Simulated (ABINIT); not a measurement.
# Vibrational spectrum of crystalline Hf

Hf (space group Fm3̄m, No. 225), with a = 4.338 Å. The phonons were computed with LDA in ABINIT from force constants that density-functional perturbation theory gave on 4 × 4 × 4 wavevectors (a plane-wave cutoff of 680 eV and 12 × 12 × 12 k-points), at the computed lattice constants. The density of states beside it is slightly smoothed.

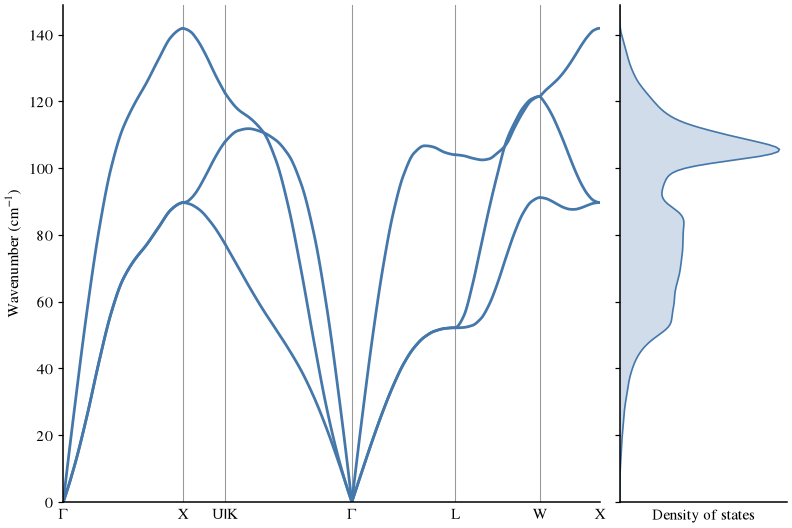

One atom in the primitive cell leaves just the three acoustic branches. The highest frequency on these lines is 142 cm⁻¹, at X. Half of the modes lie below 90.0 cm⁻¹, and the density of states is highest near 106 cm⁻¹. Along Γ–X, for example, the two lowest branches coincide: they are the transverse acoustic pair, which reaches 89.7 cm⁻¹ at X.

This is not the usual form of Hf, which has the space group P6₃/mmc.

Measured cost of this study's runs, whether or not they are used above (ABINIT, LDA, Hf, 1 atom, k-mesh 12×12×12, cutoff 25 Ha), on shared hosts:

| run | q-mesh | hardware | wall time |
| --- | --- | --- | --- |
| single point | – | 4 MPI ranks of Arm Neoverse V1 | 8.7 s |
| phonons by linear response | 4×4×4 | 4 MPI ranks of Arm Neoverse V1 | 34 min |
| phonon dispersion | 4×4×4 | 1 thread of Arm Neoverse V1 | 0.53 s |

Each time is that of one step. Some steps read the files of earlier runs, which need not all be listed here.
